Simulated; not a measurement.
## V_Mg-H2 in MgS (F-43m): charge-transition levels and formation energies

Charge states of V_Mg-H2 in MgS (F-43m), set against the band edges. Model: a cell of 72 host atoms with 1 Mg taken out and 2 H put in.

Calculated with an electronic-structure code; place-levels on PBEsol runs: charge-transition levels and formation energies with image-charge correction and potential alignment at the atomic sites.

**1. The starting structure**

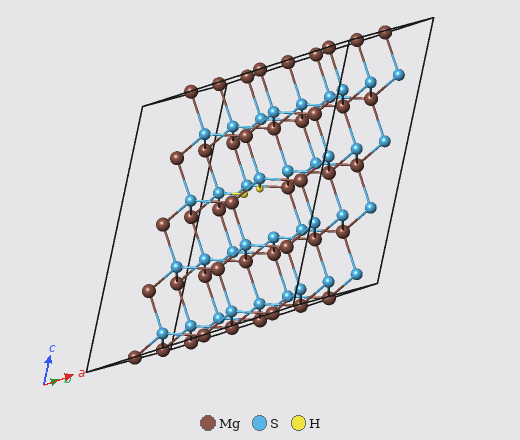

The starting structure, seen slightly off an axis (magnesium brown, sulfur blue, hydrogen yellow). Some periodic images of atoms are drawn too.

The cell holds 73 atoms: 35 Mg, 36 S and 2 H. Cell: a = 11.989 Å, b = 11.989 Å, c = 15.985 Å, α = 60.0°, β = 60.0°, γ = 60.0°. It derives from MgS (space group F-43m). Nearest the centre at fractional (0.333, 0.667, 0.500): H73 at 0.95 Å, H72 at 0.95 Å, S22 at 2.45 Å, S44 at 2.45 Å, S45 at 2.45 Å, S38 at 2.45 Å, Mg5 at 4.00 Å, Mg29 at 4.00 Å.

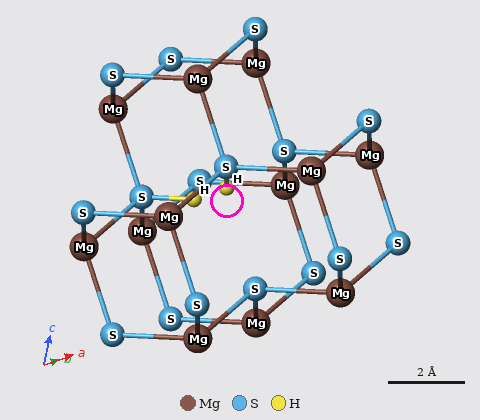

The atoms within 5 Å of the centre. A ring marks the centre wherever it is empty.

The host's dielectric constants go in as inputs: 4.14 for the electrons alone, 6.69 with the ions, computed on the host (DFPT, PBEsol).

The cell's shortest repeat is 12.0 Å.

**2. What was run first**

A transition level is the Fermi level at which two charge states cost the same, so each charge needs its own total energy, at its own relaxed structure.

Random displacements of about 0.03 Å break the site symmetry at the start, so that the relaxation can reach a distorted minimum if there is one. Forces are taken at one point at (¼, ¼, ¼). The cell holds 1 electron fewer than the neutral one, with a uniform background that keeps it neutral on the whole. The electron count is odd, so at least one spin is unpaired; this run locks the moment at 1 μB.

One of the inputs; charge, spin and start change from state to state.

qp1_M1.relax/input.yaml

```yaml
crystal:
  lattice:
    - [0.0, 8.4772986, 8.4772986]
    - [8.4772986, 0.0, 8.4772986]
    - [11.3030648, 11.3030648, 0.0]
  atoms:
    - { symbol: Mg, position: [0.0, 0.0, 0.0] }
    - { symbol: S, position: [0.08333333, 0.08333333, 0.0625] }
[... 1 atom line left out ...]
    - { symbol: S, position: [0.08333333, 0.08333333, 0.3125] }
    - { symbol: Mg, position: [0.0, 0.0, 0.5] }
    - { symbol: S, position: [0.08333333, 0.08333333, 0.5625] }
[... 14 atom lines left out ...]
    - { symbol: Mg, position: [0.0, 0.66666667, 0.5] }
    - { symbol: S, position: [0.08333333, 0.75, 0.5625] }
    - { symbol: Mg, position: [0.0, 0.66666667, 0.75] }
[... 3 atom lines left out ...]
    - { symbol: Mg, position: [0.33333333, 0.0, 0.25] }
[... 1 atom line left out ...]
    - { symbol: Mg, position: [0.33333333, 0.0, 0.5] }
[... 7 atom lines left out ...]
    - { symbol: Mg, position: [0.33333333, 0.33333333, 0.5] }
    - { symbol: S, position: [0.41666667, 0.41666667, 0.5625] }
    - { symbol: Mg, position: [0.33333333, 0.33333333, 0.75] }
[... 3 atom lines left out ...]
    - { symbol: Mg, position: [0.33333333, 0.66666667, 0.25] }
    - { symbol: S, position: [0.41666667, 0.75, 0.3125] }
    - { symbol: S, position: [0.41666667, 0.75, 0.5625] }
    - { symbol: Mg, position: [0.33333333, 0.66666667, 0.75] }
[... 13 atom lines left out ...]
    - { symbol: Mg, position: [0.66666667, 0.33333333, 0.5] }
[... 5 atom lines left out ...]
    - { symbol: Mg, position: [0.66666667, 0.66666667, 0.25] }
[... 1 atom line left out ...]
    - { symbol: Mg, position: [0.66666667, 0.66666667, 0.5] }
[... 3 atom lines left out ...]
    - { symbol: H, position: [0.365588, 0.569904, 0.524191] }
    - { symbol: H, position: [0.236571, 0.698921, 0.524191] }
  host:
    repeats: [3, 3, 4]
    atoms:
      - { symbol: Mg, position: [0.0, 0.0, 0.0] }
      - { symbol: S, position: [0.25, 0.25, 0.25] }
total_charge: 1
basis:
  ecutwfc: 420
  xc_grid: 2
hamiltonian:
  xc: pbesol
kpoints:
  mp_grid: { grid: [1, 1, 1], shift: [0.25, 0.25, 0.25] }
magnetization:
  spin_polarized: true
  initial_magnetization: 1
  spin_locking: { lock_magnetization: hard }
scf:
  occupations: { method: fixed }
  max_iter: 100
output:
  forces: true
  charged_corrections:
    epsilon: 4.14
    static_epsilon: 6.69
    defect_position: [0.333333, 0.666667, 0.5]
relax:
  f_tol: 0.02
  max_steps: 80
  random_displacement: { amplitude: 0.03, seed: 7029 }
checkpoint:
  write: "../qp1_M1.relax.run"
  compress: false
  write_wavefunctions: true
  write_every: 100000
```

The run is started by

```sh
dft run input.yaml --threads 4 --pin off --max-ram 6594MiB --backend cpu --events-out ev --progress --plain --runs-dir out
```

The run of this state that the levels use, under PBEsol:

qp1_M1.point/input.yaml

```yaml
crystal:
  checkpoint: "../qp1_M1.relax.run"
  host: checkpoint
total_charge: 1
basis:
  ecutwfc: 420
  xc_grid: 2
hamiltonian:
  xc: pbesol
kpoints:
  mp_grid: { grid: [1, 1, 1], shift: [0.25, 0.25, 0.25] }
magnetization:
  spin_polarized: true
  initial_magnetization: 1
  spin_locking: { lock_magnetization: hard }
scf:
  occupations: { method: fixed }
  max_iter: 100
output:
  forces: true
  eigenvalues: true
  charged_corrections:
    epsilon: 4.14
    static_epsilon: 6.69
    defect_position: [0.333333, 0.666667, 0.5]
  eigenstates: { localisation: true }
  populations: true
  efg: {}
checkpoint:
  read: "../qp1_M1.relax.run"
  write: "../qp1_M1.point.run"
  compress: false
  write_wavefunctions: false
  write_every: 100000
```

Relaxations under PBEsol at one point at (¼, ¼, ¼); times on 4 threads of Arm Neoverse V2, shared host:

| charge | moment (μB) | occupations | outcome | steps | largest displacement against the far atoms (Å) | time |
| --- | --- | --- | --- | --- | --- | --- |
| 0 | 0 | fixed | converged | 6 | 0.39 | 1.9 min |
| 0 | 2 | fixed | converged | 8 | 0.47 | 6.5 min |
| +1 | 1 | fixed | converged | 6 | 0.42 | 4.5 min |

Single points under PBEsol at one point at (¼, ¼, ¼); times on 4 threads of Arm Neoverse V2, shared host:

| charge | moment (μB) | occupations | outcome | time |
| --- | --- | --- | --- | --- |
| 0 | 0 | fixed | converged | 26 s |
| 0 | 2 | fixed | converged | 57 s |
| +1 | 1 | fixed | converged | 52 s |

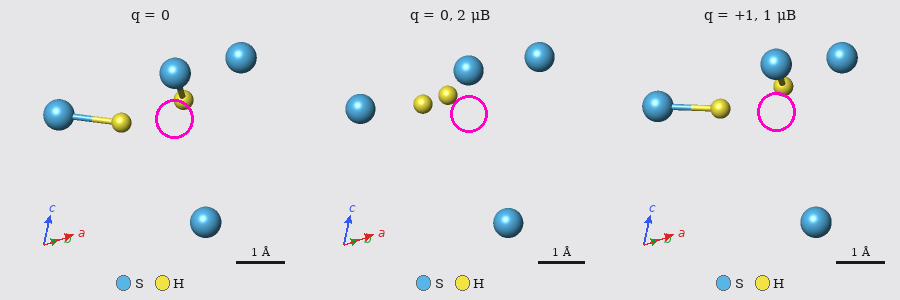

The structures near the centre after relaxation with PBEsol, by charge. A ring marks the centre wherever it is empty. Bonds to atoms that aren't drawn are left out.

Distances (Å) from the ideal centre to the nearest atoms after relaxation with PBEsol:

| charge | moment (μB) | 1. | 2. | 3. | 4. | 5. | 6. |
| --- | --- | --- | --- | --- | --- | --- | --- |
| 0 | 0 | H 1.28 | H 1.29 | S 2.26 | S 2.29 | S 2.63 | S 2.63 |
| 0 | 2 | H 1.03 | H 1.03 | S 2.41 | S 2.53 | S 2.57 | S 2.57 |
| +1 | 1 | H 1.34 | H 1.34 | S 2.17 | S 2.45 | S 2.69 | S 2.69 |

**3. Levels against the band edges, PBEsol**

A charged cell interacts with its images and the background, and its potential has another zero than the host's. place-levels removes the first by a point-charge model, screened by the static dielectric constant since the ions have relaxed around the charge, and the second by comparing potentials at atoms far from the defect.

The host is a run of the defect-free crystal in the same cutoffs, grids and k-points, so that basis and sampling errors cancel in part in the differences. The host is run in a cell of 2 atoms on a matching mesh. Its band edges are searched through the zone by a band path, so the gap is smaller than, or equal to, that on the mesh. Chemical potentials are energies per atom of Mg (hcp) and H (H2 molecule), run with the same functional and cutoff.

levels.point.yaml

```yaml
host:
  run: host.point.run
states: [q0.point.run, q0_M2.point.run, qp1_M1.point.run]
geometry_from:
  q0.point.run: q0.relax.run
  q0_M2.point.run: q0_M2.relax.run
  qp1_M1.point.run: qp1_M1.relax.run
  host.point.run: host.relax.run
chemical_potentials:
  Mg:
    energy: -1912.053531
    dataset: "<sha256 of the dataset>"
  H:
    energy: -15.609288
    dataset: "<sha256 of the dataset>"
```

The run is started by

```sh
dft place-levels levels.point.yaml -- --threads 4 --pin off --max-ram 6594MiB
```

Numbers of over 12 decimals in the logs are rounded to 6 here.

The program printed:

```text
(+1/0) 0.148 eV above the valence edge, 3.167 eV under the conduction edge
formation energy of charge +1: +2.947 eV with the Fermi level at the valence edge
formation energy of charge 0: +3.096 eV with the Fermi level at the valence edge
  edges by pbesol, gap 3.315 eV; the host is sampled to repeats of 11.99 Å
  the defect's cells are sampled to repeats of 11.99 Å, like sampling
  charge +1: -98910.1853 eV with its correction of +0.140 eV, at epsilon 6.69, aligned at sites: -0.1202 eV, mean over 37 atomic sites at or beyond 5.99 Å from the defect at [0.3333, 0.6667, 0.5000], with +0.023766 for the charge's moments and without [...]
  charge 0: +0.025 eV for its dipole among its images, +0.000 omitted
  charge 0: states[1] (q0_M2.point.run) stands 2.931 eV higher, with a moment of 2.00 μB against 0.00
  of states[2] (qp1_M1.point.run): how wide its charge is, is not read beside other atoms or cores, and a band state would take no correction. [...]
  of states[1] (q0_M2.point.run): its moments are held at its close (magnetization.spin_locking), by a field of 0.692 eV a Bohr magneton, and its energy and levels are of the state that this holds: a run that lets them go can end lower; [...]
```

It took 0.18 s on 4 threads of Arm Neoverse V2, shared host.

Levels between the charges placed, in eV above the valence top:

|  | gap (eV) | (+1/0) |
| --- | --- | --- |
| PBEsol | 3.32 | 0.15 |

Corrections by state:

| charge | moment (μB) | image terms and alignment (eV) | band filling (eV) | ε used | over the lowest of its charge, as the program ranks them, band filling apart (eV) |
| --- | --- | --- | --- | --- | --- |
| +1 | 1.0 | 0.140 | - | 6.69 | 0.000 |
| 0 | 0.0 | 0.025 | - | - | 0.000 |
| 0 | 2.0 | 0.000 | - | - | 2.931 |

From the program's caveats on the states, each cut to its opening words:

- charge +1 (1 μB): how wide its charge is, is not read beside other atoms or cores, and a band state would take no correction
- charge 0 (2 μB): its moments are held at its close (magnetization.spin_locking), by a field of 0.692 eV a Bohr magneton, and its energy and levels are of the state that this [...]

The host's formation energy from the elements is -1.415 eV per atom; it sets how far the chemical potentials can move.

Limit set by the element alone; other compounds of these elements are not counted. Chemical potentials from the elements' reference states: Mg 0.00 eV, S -2.83 eV, H 0.00 eV. Formation energies (Mg-rich), with the Fermi level at the valence top and at the conduction bottom (gap 3.32 eV):

| charge | at valence top (eV) | at conduction bottom (eV) | correction included (eV) |
| --- | --- | --- | --- |
| +1 | 2.95 | 6.26 | 0.14 |
| 0 | 3.10 | 3.10 | 0.02 |

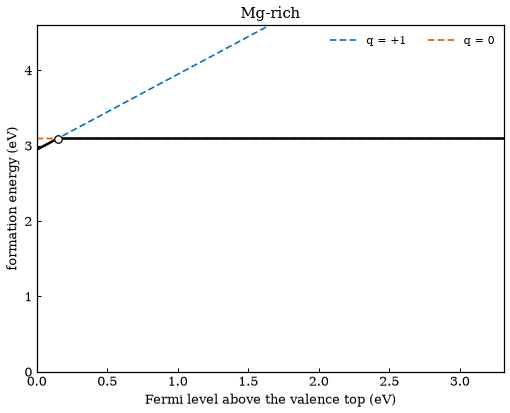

Formation energy against Fermi level; the thick line follows the lowest charge state and circles mark the transition levels.

Limit set by the element alone; other compounds of these elements are not counted. Chemical potentials from the elements' reference states: S 0.00 eV, Mg -2.83 eV, H 0.00 eV. Formation energy by charge state (S-rich; gap 3.32 eV):

| charge | at valence top (eV) | at conduction bottom (eV) | correction included (eV) |
| --- | --- | --- | --- |
| +1 | 0.12 | 3.43 | 0.14 |
| 0 | 0.27 | 0.27 | 0.02 |

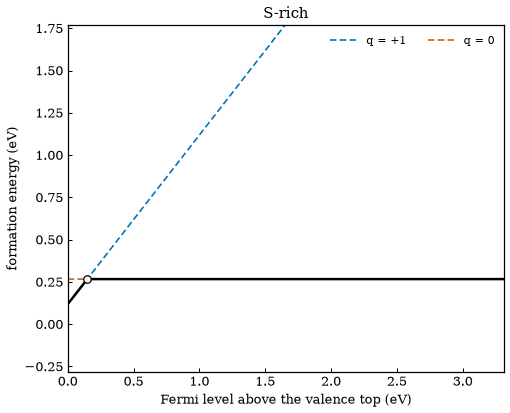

Formation energy against Fermi level; the thick line follows the lowest charge state and circles mark the transition levels.

**4. Another choice**

A choice is tested by changing it alone.

levels.try0.yaml is levels.point.yaml with these lines changed:

```diff
+epsilon: 5.51
+static_epsilon: 8.9
```

The run is started by

```sh
dft place-levels levels.try0.yaml -- --threads 4 --pin off --max-ram 6594MiB
```

The program printed:

```text
(+1/0) 0.198 eV above the valence edge, 3.117 eV under the conduction edge
formation energy of charge +1: +2.906 eV with the Fermi level at the valence edge
formation energy of charge 0: +3.104 eV with the Fermi level at the valence edge
  edges by pbesol, gap 3.315 eV; the host is sampled to repeats of 11.99 Å
[... the lines on each state left out ...]
```

Elapsed: 0.18 s, on 4 threads of Arm Neoverse V2, shared host.

The change: dielectric constants a third too high.

Levels in eV above the valence top; the changed ones are not the defect's:

|  | gap (eV) | (+1/0) |
| --- | --- | --- |
| changed | 3.32 | 0.20 |
| as set up | 3.32 | 0.15 |

The largest shift is 0.05 eV.

**5. Outcome**

| Property | Result |
| --- | --- |
| gap of the host | 3.32 eV (PBEsol) |
| level (plus 1/0) | 0.15 eV above the valence top |
| lowest of the charges placed, just above the valence top (0.02 eV) | +1 |
| lowest of the charges placed, just below the conduction bottom (0.02 eV) | 0 |
| lowest formation energy at mid-gap of the charges run, Mg-rich | 3.10 eV |
| lowest formation energy at mid-gap of the charges run, S-rich | 0.27 eV |

Of the charges placed (0 and +1), the lowest changes at 0.15 eV (+1/0) above the valence top, in a gap of 3.32 eV. (+1/0) lies 0.15 eV from a band edge, less than the doubt on such levels. Charges above +1 and below 0 were not placed, so these runs say nothing of levels that involve them. States placed: +1 at 1 μB; 0 at 0 μB and 2 μB. Other spin states or structures, where not listed, weren't placed. H is taken at its element; compounds, which aren't counted here, bound the chemical potentials and would shift these formation energies. What this leaves open: one k-point off the zone centre stands for the whole zone; PBEsol makes the gap too small and tends to spread out bound carriers.

[Logs are printed without paths, hosts, clocks, repeated set-up lines and the standing remarks that a program may print on its own settings, such as how far it seeks lower states.]

[Hosts, paths, dates, database ids (printed as entryN), source tags and the programs' standing remarks are cut or masked in the printed files.]

[Where a table of states has a column of steps, it counts the stored structures, which are thinned; the runs took as many ionic steps or more.]

[A defect's name tells the site on which it was built; relaxed atoms can leave that site.]

[For some hosts the program warned that the k-mesh of the response run may be too coarse for force constants and the static dielectric constant; such warnings are not shown here.]
